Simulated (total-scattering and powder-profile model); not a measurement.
# Reading crystallite size from peak widths: In₂Ge₂O₇

In₂Ge₂O₇ (space group C2/m, No. 12), with a = 6.590 Å, b = 8.720 Å, c = 4.910 Å and β = 102.0°. The lines were simulated for Cu Kα₁ radiation with everything equal but the crystallites: large ones, ones of 30 nm and 5 nm, and ones with a microstrain of 0.2 %. The left panel shows the shape that the simulation gives one line, without its neighbours; the right one shows the widths of all lines.

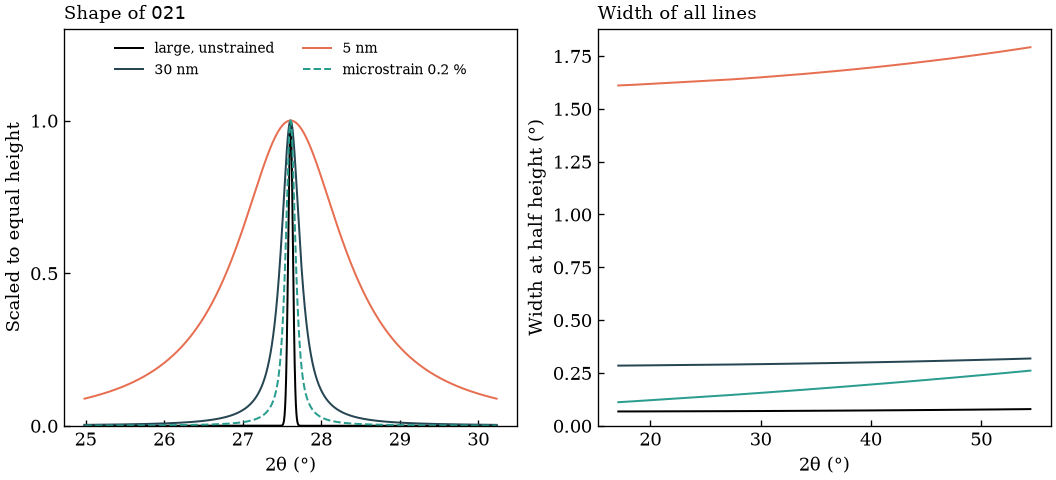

(021) at 27.6° is 0.069° wide for large, unstrained crystallites, which is the instrument's share, and 1.640° for crystallites of 5 nm. Scherrer's formula D = 0.9λ/(β cos θ), with the difference of 1.571° as β, gives 5.2 nm, close to the 5 nm put in. Microstrain, a spread of the lattice constants, broadens lines by 4ε tan θ and so acts most at high angles (0.112° to 0.261° wide over this range at 0.2 %), while the size broadens them by 1/cos θ, nearly evenly at low angles. That difference tells the two apart.
